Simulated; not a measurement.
# Band structure of SnO, by element

SnO in the orthorhombic space group Pmn2₁, with a = 3.355 Å, b = 5.674 Å and c = 4.222 Å. Computed with LDA (a plane-wave cutoff of 420 eV and 8 × 6 × 6 k-points). The size of the dots shows how much of each state lies on each element, as shares of the weight projected on atoms.

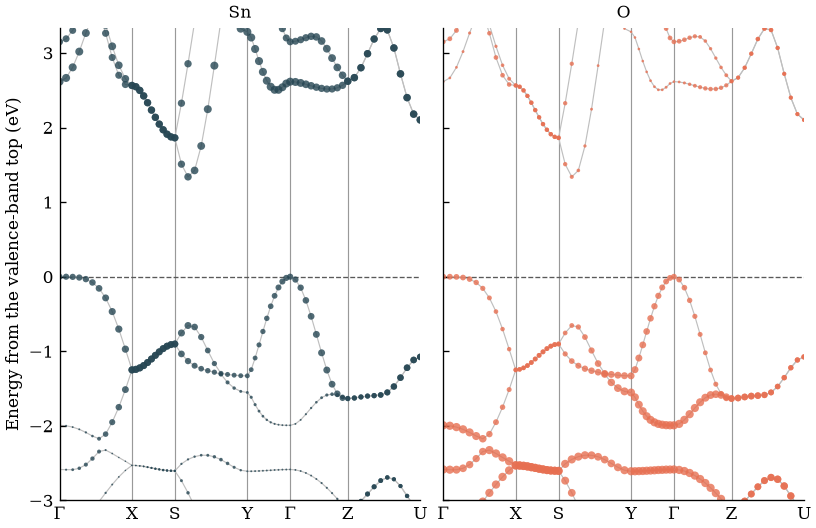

At the valence-band top, at Γ, 53 % of the weight lies on Sn and 47 % on O. At the conduction-band bottom, between S and Y (about 18 % of the way from S), 77 % of the weight lies on Sn and 23 % on O. On the lines shown, the highest filled state is at Γ, the lowest empty one between S and Y (about 18 % of the way from S). That makes an indirect gap of 1.34 eV. Vertical transitions start at 1.99 eV, between S and Y (about 18 % of the way from S). LDA as a rule gives too small a gap, so the measured one is probably larger. No spin–orbit coupling is included, which for Sn changes the bands noticeably. Whether SnO takes this structure at room conditions isn't tested here.

The run (SCF, bands and DOS, LDA, SnO, 4 atoms, k-mesh 8×6×6, cutoff 420 eV, dense mesh 12×8×10) took 36 s on 2 threads of Arm Neoverse V1, shared host.
